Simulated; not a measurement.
# V_H (site 1) in BeH2 (Ibam), charge 0, part 2 of 2

Aim: the structure, spin and electronic states of V_H (site 1) in BeH2 (Ibam) with charge 0. The model is a cell of 72 host atoms with 1 H taken out.

Plane-wave PAW DFT, PBEsol; relaxation and single points of a defect supercell.

So far: Starting point; Relaxation, PBEsol.

### 3. Single point

Level of this step: plane-wave PAW DFT, PBEsol; single point of a neutral defect supercell on the structure relaxed with PBEsol.

The relaxed structure is kept and the sampling changed to a 2×2×2 shifted mesh. This run also reports how far each state near the gap is spread, and the spin density at the nuclei.

The sampling is now a 2×2×2 shifted mesh.

Contents of q0_M1.point/input.yaml:

```yaml
crystal:
  checkpoint: "../q0_M1.relax.run"
  host: checkpoint
basis:
  ecutwfc: 420
  xc_grid: 2
hamiltonian:
  xc: pbesol
kpoints:
  mp_grid: { grid: [2, 2, 2], shift: [0.5, 0.5, 0.5] }
magnetization:
  spin_polarized: true
  initial_magnetization: 1
  spin_locking: { lock_magnetization: hard }
scf:
  occupations: { method: fermi_dirac, width: 0.01 }
  max_iter: 100
output:
  forces: true
  eigenvalues: true
  charged_corrections:
    epsilon: [3.63, 3.74, 3.59]
    static_epsilon: [4.37, 5.16, 5.26]
    defect_position: [0.751455, 0.40254, 0.338096]
  eigenstates: { localisation: true }
  populations: true
  efg: {}
checkpoint:
  read: "../q0_M1.relax.run"
  write: "../q0_M1.point.run"
  compress: false
  write_wavefunctions: false
  write_every: 100000
```

Command:

```sh
$ dft run input.yaml --threads 4 --pin off --max-ram 7536MiB --backend cpu --events-out ev --progress --plain --runs-dir out
```

Numbers of over 12 decimals in the logs are rounded to 6 here.

Output:

```text
[...]
crystal.checkpoint: the structure is that of <dir>, a `relax` run, at its step 5: its result, under pbesol at a charge of 0 e; 71 atoms read, 0 with a starting moment; crystal.structure_sha256 for this input is
[...]
Crystal: 71 atoms, lattice volume = 527.207 Å³
Basis set: ecut = 420 eV, 10305 PW (Γ), exchange–correlation on 160×120×144 points (8 copies of the dense FFT grid, shifted against one another)
Bands: 119, of which v1, the nominal top of the filled ones, is band 48 counted from 1 (47 counted from 0)
Symmetry: 1 space group operations
[...]
k-points: 4 of 8 (time reversal used)
[...]
Starting moments: Σ|m| = 1 μB on 71 of 71 sites; this step starts from the density that it was given
[...]
iter 1 solved again at ethr=1.68e-6 eV; its pass at ethr=3.10e-3 eV (dr2=1.60e-3 eV) is discarded
[...]
SCF iter   6: F=-2904.739502 eV  HF=-2904.739502 eV  |F-HF|=2.96e-10  |Δ(HF+E_count)|=   1.22e-8  Δρ=1.46e-7 (↑1.46e-7 ↓1.39e-7)  dr2=6.11e-10  dr2_m=1.34e-11  M=1.000 μB ∫|m|=1.056 μB  ethr=1.01e-11  ⟨swp⟩=2.1  Hψ=1420  notcnv=0
SCF 1 converged in 6 iterations: F = -2904.739502 eV  dr2 = 6.11e-10
[...]
SCF converged after 6 iterations
Stability checked in part: among states of this total moment the steps that led to this state did not find it unstable. No probe was made; neither looks for a lower state of another moment (fixed_total_moment; see scf.lower_state_search)
Magnetization: 1.0000 μB (48.0000 up, 47.0000 down)
Absolute magnetization: 1.0563 μB (∫|ρ↑−ρ↓|, with the PAW one-centre terms)
[...]
Per-site moments (μB) at R_I (Å): [(0.00133514, 0.591391), (0.000289187, 0.591275), (0.000221881, 0.591112), [... 68 left out ...]
Free energy (F): -2904.739502 eV
[...]
Internal energy: -2904.739502 eV  (E = F + TS)
E sigma→0 (E₀):  -2904.739502 eV
Fermi energy:    1.987754 (↑ 2.849237, ↓ 0.756655) eV
[...]
--- Forces (eV/Å), atoms counted from 1 ---
  atom   1  Be    -0.00489638     0.01210064     0.00041166
  atom   2  Be    -0.00580756     0.02001923     0.01442833
  [... 1 atom left out ...]
  atom   4  Be     0.00425992     0.03243663     0.01692136
  [... 7 atoms left out ...]
  atom  12  Be    -0.00204293     0.01224405     0.02606205
  [... 19 atoms left out ...]
  atom  32  H      0.00916528     0.02025885    -0.02428952
  [... 6 atoms left out ...]
  atom  39  H      0.01998583    -0.00395407    -0.00922833
  [... 6 atoms left out ...]
  atom  46  H      0.00063181     0.03331414    -0.00296807
  [... 1 atom left out ...]
  atom  48  H     -0.00356856     0.04331627    -0.01196412
  [... 3 atoms left out ...]
  atom  52  H      0.00178377     0.00941069    -0.00646279
  [... 7 atoms left out ...]
  atom  60  H     -0.02030131     0.00142191     0.00626378
  [... 7 atoms left out ...]
  atom  68  H      0.00917551    -0.01381420    -0.01009442
  [... 1 atom left out ...]
  atom  70  H      0.00868226    -0.01229243    -0.00474516
  [... 1 atom left out ...]
  max |Σ_I F_I| component: 2.33e-6 eV/Å
--- PAW observables at the nuclei: V_zz in 10²¹ V/m², potentials from the cell's mean, atoms counted from 1 ---
  [... 6 lines on atoms farther from the defect left out ...]
  atom   4  Be V_zz =    +0.299936   η = 0.2505   by run symmetry: allowed
            electrostatic potential = -235.929099 V   contact ρ = 235.859870 e/Å³   contact ρ_s (e/Å³): all electrons +0.393399, valence +0.462531
  [... 14 lines on atoms farther from the defect left out ...]
  atom  12  Be V_zz =    +0.326352   η = 0.2731   by run symmetry: allowed
[...]
atom  32  H  V_zz =    +1.117661   η = 0.5682   by run symmetry: allowed
[...]
atom  39  H  V_zz =    +1.159054   η = 0.5790   by run symmetry: allowed
[...]
atom  46  H  V_zz =    +1.163747   η = 0.5042   by run symmetry: allowed
[...]
atom  48  H  V_zz =    +1.151354   η = 0.5223   by run symmetry: allowed
[...]
atom  52  H  V_zz =    +1.257743   η = 0.4602   by run symmetry: allowed
[...]
atom  60  H  V_zz =    +1.112988   η = 0.6146   by run symmetry: allowed
[...]
atom  68  H  V_zz =    +1.222520   η = 0.5094   by run symmetry: allowed
[...]
atom  70  H  V_zz =    +1.173569   η = 0.5123   by run symmetry: allowed
[...]
--- Band table (eV; the first three rows and the last of 8) ---
[...]
[... further k-points left out ...]
--- Löwdin populations: 71 sites ---
  site symbol       q [e]    m [muB]
     0     Be      0.5820     0.0035
     1     Be      0.5801     0.0004
  [... 1 atom left out ...]
     3     Be      0.7281     0.1997
  [... 7 atoms left out ...]
    11     Be      0.7198     0.2012
  [... 19 atoms left out ...]
    31      H      1.5724    -0.0033
  [... 6 atoms left out ...]
    38      H      1.5803     0.0133
  [... 6 atoms left out ...]
    45      H      1.5839     0.0001
  [... 1 atom left out ...]
    47      H      1.5863     0.0078
  [... 3 atoms left out ...]
    51      H      1.5887     0.0095
  [... 7 atoms left out ...]
    59      H      1.5859     0.0435
  [... 7 atoms left out ...]
    67      H      1.5864     0.0137
  [... 1 atom left out ...]
    69      H      1.5807     0.0005
  [... 1 atom left out ...]
  spilling = 0.066886 (of n_electrons = 95.000000)
```

It took 25 s on 4 threads of Intel Xeon 6975P-C (Granite Rapids), shared host; peak memory 1.8 GiB; 93 s of CPU time.

Under PBEsol at a 2×2×2 shifted mesh the largest force component on this structure is 0.08 eV/Å.

States next to the filling edge at the first k-point, on the run's own zero (eigenstates.tsv). The participation number counts the atoms that a state is spread over, of 71; bands count from 0.

```csv
spin,band,energy (eV),occupation,participation,largest share on,share
down,41,-1.703,1.00,39.0,H42,0.06
down,42,-1.642,1.00,47.5,H46,0.05
down,43,-1.584,1.00,37.5,H36,0.06
down,44,-1.561,1.00,39.0,H71,0.06
down,45,-1.379,1.00,50.3,H48,0.04
down,46,-1.223,1.00,56.9,H42,0.03
down,47,2.713,0.00,8.5,Be12,0.23
down,48,4.547,0.00,63.6,H47,0.02
down,49,4.695,0.00,57.9,Be13,0.03
down,50,4.821,0.00,65.3,H49,0.03
down,51,4.865,0.00,63.9,H33,0.03
up,42,-1.657,1.00,48.1,H46,0.05
up,43,-1.598,1.00,38.6,H34,0.06
up,44,-1.575,1.00,39.0,H71,0.06
up,45,-1.394,1.00,50.5,H45,0.04
up,46,-1.241,1.00,56.5,H42,0.03
up,47,1.226,1.00,6.3,Be12,0.28
up,48,4.514,0.00,63.7,H42,0.02
up,49,4.659,0.00,61.9,Be20,0.02
up,50,4.786,0.00,67.7,H49,0.02
up,51,4.835,0.00,68.3,H33,0.02
up,52,4.889,0.00,61.9,Be12,0.04
```

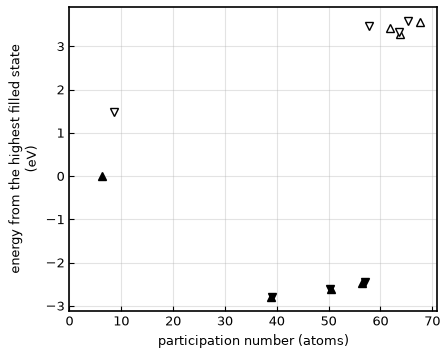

States next to the filling edge at the first k-point: energy against spread. Filled marks are occupied, open marks empty; triangles up and down are the spins.

Under PBEsol at the first k-point of a 2×2×2 shifted mesh, the highest filled state is spin up, spread over 6 of 71 atoms, and the lowest empty one, 1.49 eV above it, is spin down, spread over 9 of 71 atoms.

Valence electrons by atom (Löwdin), nearest atoms first, with the excess over far atoms of the same element, which can also hold differences between inequivalent host sites (the log counts sites from 0):

```
atom  distance from the centre (Å)  electrons  excess
Be12                          1.43      0.720   0.142
 Be4                          1.49      0.728   0.150
 H32                          2.09      1.572  -0.012
 H52                          2.16      1.589   0.004
 H39                          2.34      1.580  -0.005
 H68                          2.37      1.586   0.002
 H48                          2.38      1.586   0.001
 H46                          2.45      1.584  -0.001
```

The largest moments in the atoms' spheres: Be4 0.04, Be12 0.04, H60 0.01, H43 0.00, H55 0.00, Be17 0.00 μB.

Isotropic hyperfine couplings from the contact spin densities (Fermi contact term with core polarisation, no dipolar part), the largest:

| atom | isotope | distance from the centre (Å) | contact spin density (e/Å³) | A (MHz) |
| --- | --- | --- | --- | --- |
| Be12 | 9Be | 1.43 | 0.424 | -39.5 |
| Be4 | 9Be | 1.49 | 0.393 | -36.6 |
| H60 | 1H | 2.59 | 0.0449 | 29.7 |
| H43 | 1H | 4.28 | 0.0231 | 15.3 |
| H32 | 1H | 2.09 | -0.0225 | -14.9 |
| H35 | 1H | 3.36 | 0.0148 | 9.8 |
| H55 | 1H | 2.62 | 0.0144 | 9.5 |
| H49 | 1H | 4.00 | 0.00946 | 6.3 |
| H64 | 1H | 4.19 | 0.00933 | 6.2 |
| H66 | 1H | 4.24 | 0.00925 | 6.1 |

From the caveats of place-levels on the PBEsol run of this state at a 2×2×2 shifted mesh, each cut to its opening words:

- charge 0 (1 μB): its displacements don't fall off away from the defect: farther atoms stand 0.017 Å off the host's places

### 4. Results

```yaml
charge: 0
total_moment: 1.00 μB, locked in the input
energy_gained_in_the_first_finished_relaxation_of_this_state_as_set_up: 0.86 eV, from the randomly displaced start
largest_displacement_from_the_ideal_sites: 0.23 Å
atoms_nearest_to_the_centre: Be 1.43, Be 1.49, H 2.09, H 2.16, H 2.34, H 2.37, H 2.38 Å
highest_filled_state_at_the_first_k_point: spin up, spread over 6 of 71 atoms
lowest_empty_state_at_the_first_k_point: 1.49 eV above it, spin down, spread over 9 of 71 atoms
largest_contact_hyperfine_coupling: -39 MHz (9Be, Be12)
```

What this shows: At charge 0 the cell relaxes by 0.86 eV from its start (a figure that depends in part on that start) in its first finished relaxation; after the last one (PBEsol) atoms stand up to 0.23 Å from the ideal sites; at the first k-point the highest filled state is spread over 6 of 71 atoms and the lowest empty one lies 1.49 eV above it. place-levels (PBEsol) holds charge 0 at 1 μB, and puts (+1/0) at 3.22 eV and (0/−1) at 3.62 eV above the valence top, with a gap of 4.83 eV. The energy fell by 0.858 eV from the randomly displaced start; against the sites as typed, H52 ends farthest off, by 0.23 Å, once the mean shift is taken out. What this leaves open: the images are only 8.0 Å apart; PBEsol makes the gap too small and tends to spread out bound carriers.

[Logs are printed without paths, hosts, clocks, repeated set-up lines and the standing remarks that a program may print on its own settings, such as how far it seeks lower states.]

[Hosts, paths, dates, database ids (printed as entryN), source tags and the programs' standing remarks are cut or masked in the printed files.]

[A defect's name tells the site on which it was built; relaxed atoms can leave that site.]

[For some hosts the program warned that the k-mesh of the response run may be too coarse for force constants and the static dielectric constant; such warnings are not shown here.]
